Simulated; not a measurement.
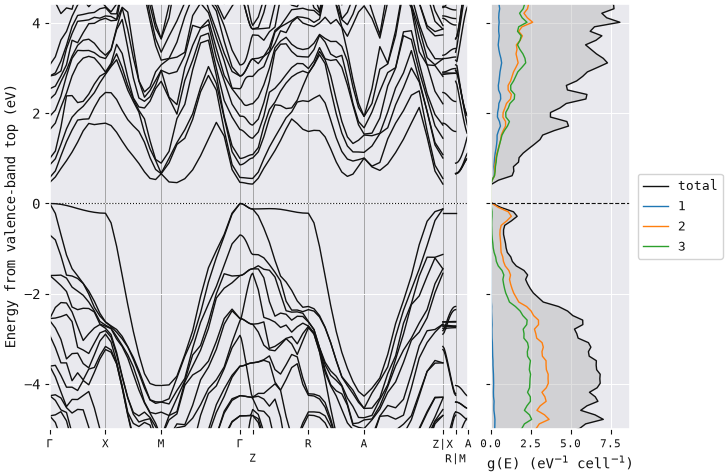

Band structure and density of states. Energies are counted from the top of the valence band. The partial curves are projected on Löwdin-orthogonalised atomic shells.

Structure: AlB5P6, space group P-4m2, 12 atoms in the cell.

DFT PBE, scalar-relativistic, plane waves, PAW, no spin polarisation, 12×12×4 k mesh, 420 eV cutoff.

Question: The numbered curves are projections. Which is which? The candidates: B 2p, B 2s, P 3p.

Answer: 1 is B 2s; 2 is P 3p; 3 is B 2p.

Question: What does the band structure say about the gap?

Answer: A semiconductor. The gap along this path is 0.43 eV, from the valence-band top at Γ to the conduction-band bottom at Z; the smallest direct gap, at Γ, is only slightly larger at 0.47 eV.

The structure is an invented one, so it need not be a known or stable phase.

The PBE single point behind this (12 atoms in its input) needed 5.7 min (wall time) on one thread of Arm Neoverse V2, with a peak memory of 1.2 GiB. The host was shared, so the time is rough. The program was a development build.
